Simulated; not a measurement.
Geometry relaxation of Hf12H5CNO24 (part 1 of 5)

System: Hf12H5CNO24 (slab, 43 atoms in the cell).
Method: DFT PBE, scalar-relativistic, plane waves, PAW, no spin polarisation.

The structure derives from an entry of the Crystallography Open Database. The input holds or restrains some coordinates. Forces given for the steps count only the free coordinates. It belongs to a series of runs on one base structure; here: 1 MeNH2 a cell, inverted, over a top Hf site.

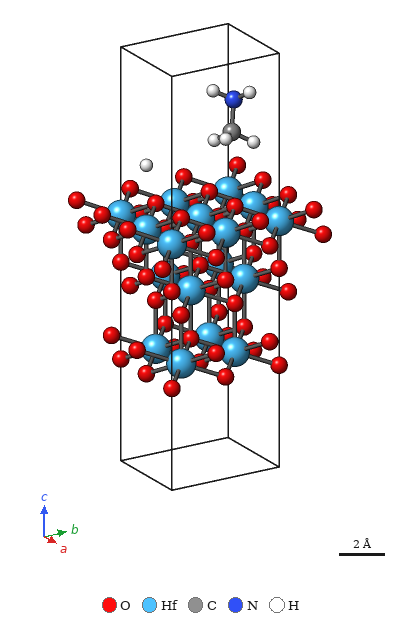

**Figure 1.** The starting structure (ball-and-stick view of the cell of the calculation, with the vacuum cut short, seen slightly off an axis; bonded neighbours outside the cell are drawn too). An atom can appear more than once, as a periodic image.

Input
```yaml
crystal:
  lattice:
    - [7.2091113505, 0.0, 0.0]
    - [-3.6045556753, 6.2432735683, 0.0]
    - [0.0, 0.0, 27.7052684616]
  atoms:
    - { symbol: O, position: [0.5, 0.5, 0.2887537441] }
    - { symbol: O, position: [0.5, 0.0, 0.2887537441] }
    - { symbol: O, position: [0.0, 0.5, 0.2887537441] }
    - { symbol: O, position: [0.0, 0.0, 0.2887537441] }
    - { symbol: Hf, position: [0.3333333333, 0.1666666667, 0.315311034] }
    - { symbol: Hf, position: [0.3333333333, 0.6666666667, 0.315311034] }
    - { symbol: Hf, position: [0.8333333333, 0.1666666667, 0.315311034] }
    - { symbol: Hf, position: [0.8333333333, 0.6666666667, 0.315311034] }
    - { symbol: O, position: [0.6666666667, 0.3333333333, 0.3418683239] }
    - { symbol: O, position: [0.6666666667, 0.8333333333, 0.3418683239] }
    - { symbol: O, position: [0.1666666667, 0.3333333333, 0.3418683239] }
    - { symbol: O, position: [0.1666666667, 0.8333333333, 0.3418683239] }
    - { symbol: O, position: [0.8333333333, 0.6666666667, 0.3949829037] }
    - { symbol: O, position: [0.8333333333, 0.1666666667, 0.3949829037] }
    - { symbol: O, position: [0.3333333333, 0.6666666667, 0.3949829037] }
    - { symbol: O, position: [0.3333333333, 0.1666666667, 0.3949829037] }
    - { symbol: Hf, position: [0.6666666667, 0.3333333333, 0.4211495231] }
    - { symbol: Hf, position: [0.6666666667, 0.8333333333, 0.4211495231] }
    - { symbol: Hf, position: [0.1666666667, 0.3333333333, 0.4211495231] }
    - { symbol: Hf, position: [0.1666666667, 0.8333333333, 0.4211495231] }
    - { symbol: O, position: [0.0, 0.5, 0.4480077714] }
    - { symbol: O, position: [0.0, 0.0, 0.4480077714] }
    - { symbol: O, position: [0.5, 0.5, 0.4480077714] }
    - { symbol: O, position: [0.5, 0.0, 0.4480077714] }
    - { symbol: O, position: [0.1666666667, 0.8333333333, 0.4991164681] }
    - { symbol: O, position: [0.1666666667, 0.3333333333, 0.4991164681] }
    - { symbol: O, position: [0.6666666667, 0.8333333333, 0.4991164681] }
    - { symbol: O, position: [0.6666666667, 0.3333333333, 0.4991164681] }
    - { symbol: Hf, position: [0.0, 0.5, 0.5256221233] }
    - { symbol: Hf, position: [0.0, 0.0, 0.5256221233] }
    - { symbol: Hf, position: [0.5, 0.5, 0.5256221233] }
    - { symbol: Hf, position: [0.5, 0.0, 0.5256221233] }
    - { symbol: O, position: [0.3333333333, 0.6666666667, 0.5541562667] }
    - { symbol: O, position: [0.3333333333, 0.1666666667, 0.5541562667] }
    - { symbol: O, position: [0.8333333333, 0.6666666667, 0.5541562667] }
    - { symbol: O, position: [0.8333333333, 0.1666666667, 0.5541562667] }
    - { symbol: C, position: [0.4030202529, -0.1578389565, 0.6489071985] }
    - { symbol: "N", position: [0.3754949795, -0.126221508, 0.6997459045] }
    - { symbol: H, position: [0.5, 0.0, 0.6310369511] }
    - { symbol: H, position: [0.2440283382, -0.2444914297, 0.6310369511] }
    - { symbol: H, position: [0.4854784315, -0.2524920803, 0.644983757] }
    - { symbol: H, position: [0.5271317428, -0.0499581342, 0.7157681279] }
    - { symbol: H, position: [0.2890476596, -0.2773673222, 0.7157681279] }
basis:
  ecutwfc: 420
kpoints:
  mp_grid: { grid: [3, 3, 1] }
hamiltonian:
  xc: pbe
scf:
  occupations: { method: gaussian, width: 0.05 }
output:
  forces: true
  eigenvalues: true
  write_density: true
  write_potential: true
  elf: true
  volumetric_format: npy
relax:
  adjacent_minimum: "off"
  f_tol: 0.04
  max_steps: 100
  constraints: [{ sites: [0, 1, 2, 3, 4, 5, 6, 7, 8, 9, 10, 11, 12, 13, 14, 15] }]
efield:
  axis: 3
  dipole_correction: true
  ramp_width: 0.04
```

Run on 4 threads of AMD EPYC (Zen 5), 32 GiB of memory available, shared host.

Run as:
```bash
dft run input.yaml --threads 4 --pin off --max-ram 10240MiB --backend cpu --events-out ev --progress --plain --runs-dir out
```

The program's output
```
Engine: dft, x86_64-unknown-linux-gnu
Pseudopotentials: kind: paw
Pseudopotential: O, paw, valence charge 6, recommended cutoff 420 eV (normal), O.paw
Pseudopotential: Hf, paw, valence charge 26, recommended cutoff 420 eV (normal), Hf.paw
Pseudopotential: C, paw, valence charge 4, recommended cutoff 420 eV (normal), C.paw
Pseudopotential: N, paw, valence charge 5, recommended cutoff 420 eV (normal), N.paw
Pseudopotential: H, paw, valence charge 1, recommended cutoff 420 eV (normal), H.paw
Functional definition: PBE
  parameter kappa = 0.804
  parameter beta = 0.06672455060314922
  exchange = pbe_x(kappa = kappa, mu = beta*pi^2/3)
  correlation = pbe_c(beta = beta)
Crystal: 43 atoms, lattice volume = 1246.971 Å³
Basis set: ecut = 420 eV, 24261 PW (Γ), exchange–correlation on 100×100×384 points (8 copies of the dense FFT grid, shifted against one another)
Bands: 282, of which v1, the nominal top of the filled ones, is band 235 counted from 1 (234 counted from 0)
Symmetry: 1 space group operations
Space group: P1 (ITA 1), of the structure as read, at distance tolerance 1.1e-4 Å
k-points: 5 of 9 (time reversal used)
Non-local potential: O, projectors of the file, l = 0: 2, l = 1: 2, l = 2: 1
Non-local potential: Hf, projectors of the file, l = 0: 3, l = 1: 2, l = 2: 2, l = 3: 3
Non-local potential: C, projectors of the file, l = 0: 2, l = 1: 2, l = 2: 1
Non-local potential: N, projectors of the file, l = 0: 2, l = 1: 2, l = 2: 1
Non-local potential: H, projectors of the file, l = 0: 2, l = 1: 1
PAW form: soft (Blöchl's): semilocal exchange-correlation on the pseudo side does not see the compensation charge
PAW one-centre angular grid: O, 110 points (default); XC on 64 Gauss nodes
PAW one-centre angular grid: Hf, 590 points (default); XC on 64 Gauss nodes
PAW one-centre angular grid: C, 110 points (default); XC on 64 Gauss nodes
PAW one-centre angular grid: N, 110 points (default); XC on 64 Gauss nodes
PAW one-centre angular grid: H, 110 points (default); XC on 64 Gauss nodes
Initial density: superposition of atomic densities (neutral atoms: chi_scale 0, normalization atom), corrected by the library's trained network
Initial wavefunctions: pseudopotential atomic-orbital guess
Functional: x = pbe(κ = 0.804, μ = 0.2195149727645171), c = pbe(β = 0.06672455060314922)
SCF iter   1: F=—  HF=-203047.139667 eV  |F-HF|=—  |Δ(HF+E_count)|=         —  Δρ=2.99e-3  dr2=1.89e-1  ethr=1.77e-3  p=0.015 e·Å  D=2.19e-3 V/Å  ΔV_dip=-0.06 eV  dr2_dipole=1.72e-2  V_vac-E_F(+/−)=4.01/4.07 eV  ⟨swp⟩=6.4  Hψ=5417  notcnv=0  defer=23
efield: sawtooth ramp at fractional position 0.9823 (placed from the atoms, in the widest stretch of the axis that holds none; the zero of the levels goes with the place), width 0.0400; the density the first Hamiltonian is built on has a dipole p = 0.015 e·Å; the dipole correction subtracts the counter field D = 2.19e-3 V/Å, which shifts the + side's vacuum level by -0.06 eV against the − side's; the planar-averaged density in the ramp window peaks in size at 3.0e-5 e/Å³
preconditioner: auto → Resta (q_TF=auto, 2.319 Å⁻¹)  ε∞=2.6  [insulator: Δε(μ)=3.651 eV  Ē_g=17.309 eV  σ=0.050 eV  W_gap=1.00  n_scr=278 (ndim 8)  ℏωp=22.2 eV  f_vac=0.617  D(μ)=0.00/eV (n_scr^D=0)  ε∞_Penn≈2.6  vacuum switching on, ρ_ref=2.2e-2 e/Å³]
SCF iter   2: F=—  HF=-203047.145533 eV  |F-HF|=—  |Δ(HF+E_count)|=   5.87e-3  Δρ=2.00e-3  dr2=3.82e-2  ethr=4.02e-5  p=-0.088 e·Å  D=-1.28e-2 V/Å  ΔV_dip=0.35 eV  dr2_dipole=6.22e-7  V_vac-E_F(+/−)=4.06/3.70 eV  ⟨swp⟩=3.0  Hψ=2740  notcnv=0  defer=189
SCF iter   3: F=—  HF=-203047.143557 eV  |F-HF|=—  |Δ(HF+E_count)|=   1.98e-3  Δρ=8.11e-4  dr2=9.30e-3  ethr=8.13e-6  p=-0.089 e·Å  D=-1.29e-2 V/Å  ΔV_dip=0.36 eV  dr2_dipole=1.71e-4  V_vac-E_F(+/−)=4.04/3.68 eV  ⟨swp⟩=2.0  Hψ=2480  notcnv=0  defer=189
SCF iter   4: F=—  HF=-203047.144468 eV  |F-HF|=—  |Δ(HF+E_count)|=   9.11e-4  Δρ=4.20e-4  dr2=2.53e-3  ethr=1.98e-6  p=-0.092 e·Å  D=-1.33e-2 V/Å  ΔV_dip=0.37 eV  dr2_dipole=1.75e-4  V_vac-E_F(+/−)=4.04/3.67 eV  ⟨swp⟩=2.8  Hψ=2057  notcnv=0  defer=189
SCF iter   5: F=—  HF=-203047.144690 eV  |F-HF|=—  |Δ(HF+E_count)|=   2.21e-4  Δρ=1.33e-4  dr2=2.44e-4  ethr=5.39e-7  p=-0.103 e·Å  D=-1.49e-2 V/Å  ΔV_dip=0.41 eV  dr2_dipole=4.38e-6  V_vac-E_F(+/−)=4.04/3.62 eV  ⟨swp⟩=3.0  Hψ=2126  notcnv=0  defer=189
SCF iter   6: F=-203047.144764 eV  HF=-203047.144753 eV  |F-HF|=1.16e-5  |Δ(HF+E_count)|=   6.30e-5  Δρ=5.39e-5  dr2=2.67e-5  ethr=8.51e-9  p=-0.105 e·Å  D=-1.52e-2 V/Å  ΔV_dip=0.42 eV  dr2_dipole=1.78e-8  V_vac-E_F(+/−)=4.03/3.61 eV  ⟨swp⟩=22.2  Hψ=18411  notcnv=0
SCF 1 converged in 6 iterations: F = -203047.144764 eV  dr2 = 2.67e-5
  greatest PAW one-centre occupation: 0.999 electrons in one spin orbital (limit 2), on the Hf atom at site 16 (counted from 0), in its partial waves of l = 3
relax step   1: F+E_penalty+E_count = -203047.14476416 eV  Δ(F+E_penalty+E_count) = +0.000e0 eV  max|allowed force component| = 9.839e-1 eV/Å  Δτ_max = 0.0000 Å  (6 SCF iters, dr2 threshold 4.00e-5 eV, accepted)
Initial density: handed on by an earlier stage of this run
Initial wavefunctions: those handed on with the density
iter 1 solved again at ethr=1.34e-4 eV; its pass at ethr=3.10e-3 eV (dr2=6.30e-1 eV) is discarded
SCF iter   1: F=—  HF=-203047.418745 eV  |F-HF|=—  |Δ(HF+E_count)|=         —  Δρ=1.04e-2  dr2=6.37e-1  ethr=1.34e-4  p=-0.105 e·Å  D=-1.52e-2 V/Å  ΔV_dip=0.42 eV  dr2_dipole=4.58e-4  V_vac-E_F(+/−)=4.15/3.72 eV  ⟨swp⟩=2.0  Hψ=4940  notcnv=0  defer=148
efield: sawtooth ramp at fractional position 0.9823 (handed on by an earlier solve), width 0.0400; the density the first Hamiltonian is built on has a dipole p = -0.105 e·Å; the dipole correction subtracts the counter field D = -1.52e-2 V/Å, which shifts the + side's vacuum level by +0.42 eV against the − side's; the planar-averaged density in the ramp window peaks in size at 2.7e-6 e/Å³
preconditioner: auto → Resta (q_TF=auto, 2.319 Å⁻¹)  ε∞=2.6  [insulator: Δε(μ)=3.043 eV  Ē_g=17.353 eV  σ=0.050 eV  W_gap=1.00  n_scr=278 (ndim 8)  ℏωp=22.2 eV  f_vac=0.618  D(μ)=0.00/eV (n_scr^D=0)  ε∞_Penn≈2.6  vacuum switching on, ρ_ref=2.2e-2 e/Å³]
SCF iter   2: F=—  HF=-203047.288191 eV  |F-HF|=—  |Δ(HF+E_count)|=   1.31e-1  Δρ=4.93e-3  dr2=1.27e-1  ethr=1.34e-4  p=-0.145 e·Å  D=-2.11e-2 V/Å  ΔV_dip=0.58 eV  dr2_dipole=1.48e-4  V_vac-E_F(+/−)=4.22/3.63 eV  ⟨swp⟩=2.0  Hψ=2033  notcnv=0  defer=148
SCF iter   3: F=—  HF=-203047.270647 eV  |F-HF|=—  |Δ(HF+E_count)|=   1.75e-2  Δρ=9.38e-4  dr2=8.90e-3  ethr=2.70e-5  p=-0.100 e·Å  D=-1.45e-2 V/Å  ΔV_dip=0.40 eV  dr2_dipole=1.52e-4  V_vac-E_F(+/−)=4.08/3.68 eV  ⟨swp⟩=3.0  Hψ=2830  notcnv=0  defer=178
SCF iter   4: F=—  HF=-203047.269990 eV  |F-HF|=—  |Δ(HF+E_count)|=   6.57e-4  Δρ=4.55e-4  dr2=2.08e-3  ethr=1.89e-6  p=-0.100 e·Å  D=-1.46e-2 V/Å  ΔV_dip=0.40 eV  dr2_dipole=2.06e-5  V_vac-E_F(+/−)=4.07/3.66 eV  ⟨swp⟩=2.0  Hψ=2129  notcnv=0  defer=178
SCF iter   5: F=—  HF=-203047.269703 eV  |F-HF|=—  |Δ(HF+E_count)|=   2.87e-4  Δρ=1.23e-4  dr2=1.45e-4  ethr=4.43e-7  p=-0.095 e·Å  D=-1.38e-2 V/Å  ΔV_dip=0.38 eV  dr2_dipole=2.48e-7  V_vac-E_F(+/−)=4.05/3.67 eV  ⟨swp⟩=2.0  Hψ=2297  notcnv=0  defer=179
SCF iter   6: F=-203047.269705 eV  HF=-203047.269703 eV  |F-HF|=1.54e-6  |Δ(HF+E_count)|=   4.31e-9  Δρ=3.78e-5  dr2=1.27e-5  ethr=1.29e-8  p=-0.093 e·Å  D=-1.35e-2 V/Å  ΔV_dip=0.38 eV  dr2_dipole=1.54e-7  V_vac-E_F(+/−)=4.04/3.67 eV  ⟨swp⟩=21.2  Hψ=16388  notcnv=0
SCF 2 converged in 6 iterations: F = -203047.269705 eV  dr2 = 1.27e-5
relax step   2: F+E_penalty+E_count = -203047.26970453 eV  Δ(F+E_penalty+E_count) = -1.249e-1 eV  max|allowed force component| = 3.017e-1 eV/Å  Δτ_max = 0.1901 Å  (6 SCF iters, dr2 threshold 6.05e-5 eV, accepted)
[... from here on the SCF iterations and repeated set-up lines of each step are left out, up to the last step ...]
SCF 3 converged in 7 iterations: F = -203047.316947 eV  dr2 = 3.39e-6
relax step   3: F+E_penalty+E_count = -203047.31694669 eV  Δ(F+E_penalty+E_count) = -4.724e-2 eV  max|allowed force component| = 1.512e-1 eV/Å  Δτ_max = 0.1902 Å  (7 SCF iters, dr2 threshold 5.69e-6 eV, accepted)
SCF 4 converged in 7 iterations: F = -203047.338720 eV  dr2 = 1.64e-6
relax step   4: F+E_penalty+E_count = -203047.33871959 eV  Δ(F+E_penalty+E_count) = -2.177e-2 eV  max|allowed force component| = 9.388e-2 eV/Å  Δτ_max = 0.2000 Å  (7 SCF iters, dr2 threshold 2.15e-6 eV, accepted)
SCF 5 converged in 7 iterations: F = -203047.269112 eV  dr2 = 1.87e-6
relax step   5: F+E_penalty+E_count = -203047.26911159 eV  Δ(F+E_penalty+E_count) = +6.961e-2 eV  max|allowed force component| = 6.908e-1 eV/Å  Δτ_max = 0.1354 Å  (7 SCF iters, dr2 threshold 2.21e-6 eV, rejected (line search))
SCF 6 converged in 9 iterations: F = -203047.344190 eV  dr2 = 2.02e-8
relax step   6: F+E_penalty+E_count = -203047.34419030 eV  Δ(F+E_penalty+E_count) = -5.471e-3 eV  max|allowed force component| = 2.688e-2 eV/Å  Δτ_max = 0.0677 Å  (9 SCF iters, accepted)
SCF 7 converged in 10 iterations: F = -203047.349365 eV  dr2 = 1.51e-9
relax step   7: F+E_penalty+E_count = -203047.34936451 eV  Δ(F+E_penalty+E_count) = -5.174e-3 eV  max|allowed force component| = 2.951e-2 eV/Å  Δτ_max = 0.0975 Å  (10 SCF iters, accepted)
SCF 8 converged in 9 iterations: F = -203047.354204 eV  dr2 = 1.92e-8
relax step   8: F+E_penalty+E_count = -203047.35420374 eV  Δ(F+E_penalty+E_count) = -4.839e-3 eV  max|allowed force component| = 2.554e-2 eV/Å  Δτ_max = 0.1463 Å  (9 SCF iters, accepted)
SCF 9 converged in 9 iterations: F = -203047.356709 eV  dr2 = 2.12e-8
relax step   9: F+E_penalty+E_count = -203047.35670883 eV  Δ(F+E_penalty+E_count) = -2.505e-3 eV  max|allowed force component| = 4.104e-2 eV/Å  Δτ_max = 0.1713 Å  (9 SCF iters, accepted)
SCF 10 converged in 8 iterations: F = -203047.357473 eV  dr2 = 5.76e-8
relax step  10: F+E_penalty+E_count = -203047.35747261 eV  Δ(F+E_penalty+E_count) = -7.638e-4 eV  max|allowed force component| = 4.056e-2 eV/Å  Δτ_max = 0.0896 Å  (8 SCF iters, accepted)
SCF 11 converged in 6 iterations: F = -203047.357780 eV  dr2 = 5.80e-7
relax step  11: F+E_penalty+E_count = -203047.35778031 eV  Δ(F+E_penalty+E_count) = -3.077e-4 eV  max|allowed force component| = 3.217e-2 eV/Å  Δτ_max = 0.0384 Å  (6 SCF iters, dr2 threshold 1.61e-6 eV, accepted)
iter 1 solved again at ethr=1.51e-10 eV; its pass at ethr=3.10e-3 eV (dr2=7.12e-7 eV) is discarded
SCF iter   1: F=—  HF=-203047.357482 eV  |F-HF|=—  |Δ(HF+E_count)|=         —  Δρ=8.95e-6  dr2=7.14e-7  ethr=1.51e-10  p=-0.124 e·Å  D=-1.80e-2 V/Å  ΔV_dip=0.50 eV  dr2_dipole=3.00e-8  V_vac-E_F(+/−)=4.06/3.56 eV  ⟨swp⟩=2.0  Hψ=3477  notcnv=0
efield: sawtooth ramp at fractional position 0.9823 (handed on by an earlier solve), width 0.0400; the density the first Hamiltonian is built on has a dipole p = -0.124 e·Å; the dipole correction subtracts the counter field D = -1.80e-2 V/Å, which shifts the + side's vacuum level by +0.50 eV against the − side's; the planar-averaged density in the ramp window peaks in size at 2.8e-6 e/Å³
preconditioner: auto → Resta (q_TF=auto, 2.319 Å⁻¹)  ε∞=2.6  [insulator: Δε(μ)=2.732 eV  Ē_g=17.339 eV  σ=0.050 eV  W_gap=1.00  n_scr=278 (ndim 8)  ℏωp=22.2 eV  f_vac=0.618  D(μ)=0.00/eV (n_scr^D=0)  ε∞_Penn≈2.6  vacuum switching on, ρ_ref=2.2e-2 e/Å³]
SCF iter   2: F=—  HF=-203047.357781 eV  |F-HF|=—  |Δ(HF+E_count)|=   2.98e-4  Δρ=5.42e-6  dr2=2.98e-7  ethr=1.51e-10  p=-0.124 e·Å  D=-1.80e-2 V/Å  ΔV_dip=0.50 eV  dr2_dipole=3.57e-8  V_vac-E_F(+/−)=4.06/3.56 eV  ⟨swp⟩=3.0  Hψ=2650  notcnv=0
SCF iter   3: F=-203047.357781 eV  HF=-203047.357781 eV  |F-HF|=3.99e-8  |Δ(HF+E_count)|=   1.10e-8  Δρ=2.86e-6  dr2=4.31e-8  ethr=2.13e-11  p=-0.124 e·Å  D=-1.80e-2 V/Å  ΔV_dip=0.50 eV  dr2_dipole=1.31e-9  V_vac-E_F(+/−)=4.06/3.56 eV  ⟨swp⟩=10.0  Hψ=11321  notcnv=0
SCF 12 converged in 3 iterations: F = -203047.357781 eV  dr2 = 4.31e-8
relax step  12: F+E_penalty+E_count = -203047.35778060 eV  Δ(F+E_penalty+E_count) = -2.946e-7 eV  max|allowed force component| = 3.216e-2 eV/Å  Δτ_max = 0.0000 Å  (3 SCF iters, accepted)
```

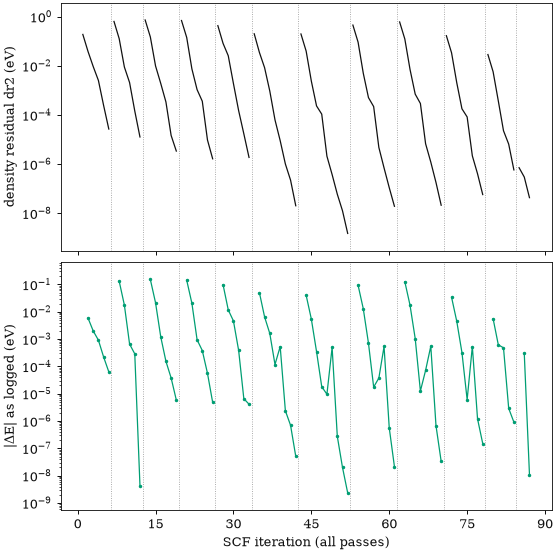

**Figure 2.** Convergence of the self-consistent field: density residual dr2 and size of the energy change against the SCF iteration. The dotted lines part the SCF passes of the relaxation: geometry steps, rejected trials and re-solves on a re-selected basis. The 12 passes take 3 to 10 iterations each, 87 in all.

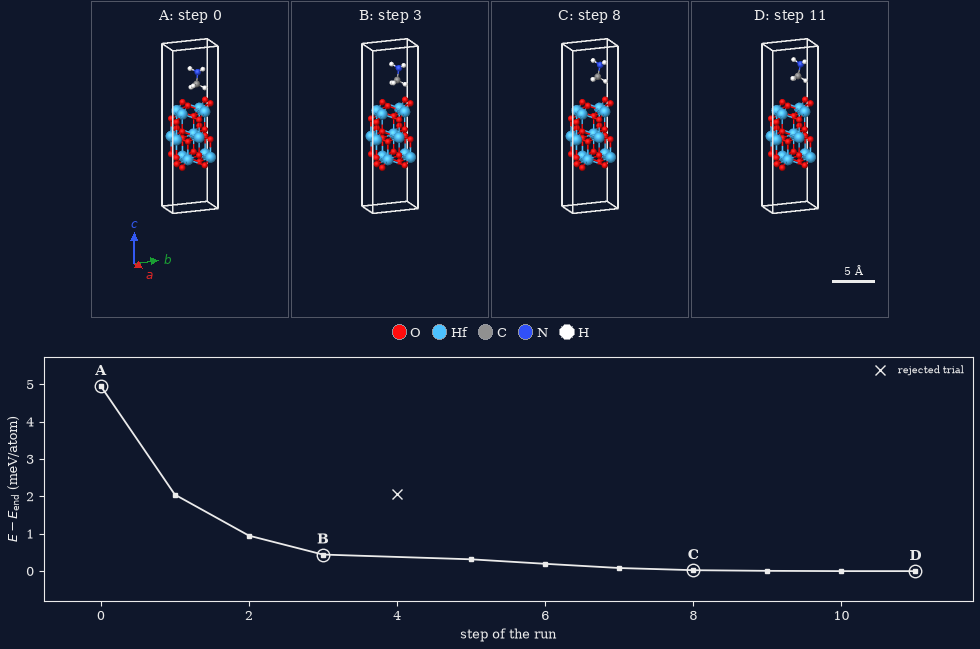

**Figure 3.** Frames of the restrained relaxation (ball-and-stick view of the cell of the calculation, with the vacuum cut short (origin shifted), seen slightly off an axis) above the curves, on which the letters mark them (the first geometry is step 0 here and step 1 in the log).

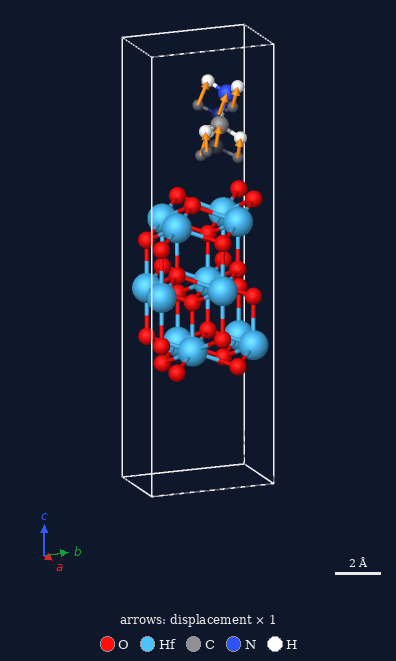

**Figure 4.** Start (faint) and end (solid) with the displacements as orange arrows, at true length (ball-and-stick view of the cell of the calculation, with the vacuum cut short (origin shifted), seen slightly off an axis). The energy falls by 5.0 meV per atom in 11 geometry steps. The largest force component goes from 0.98 to 0.032 eV/Å. The line search rejected the trial step at point 4 (counted from 0) and went back. The atom that moves furthest is H43 (1.17 Å). By element the largest moves are H 1.17 Å, N 1.05 Å, C 0.99 Å, O 0.01 Å, Hf 0.01 Å. The lattice vectors keep their values. Distances before and after: N38–H42 1.046 → 1.021 Å, Hf31–O34 2.226 → 2.210 Å, O26–Hf30 2.207 → 2.194 Å, Hf30–O34 2.226 → 2.238 Å. Among the angles that change: N38–C37–H41 110.3° → 115.5°, C37–N38–H42 107.7° → 110.0°. (Atoms are counted from 1 in the order of the input.)

The PBE relaxation behind this (43 atoms in its input) took 5.4 min of wall time on 4 threads of AMD EPYC 9R45 (Zen 5). The machine was shared, and the program was a development build.
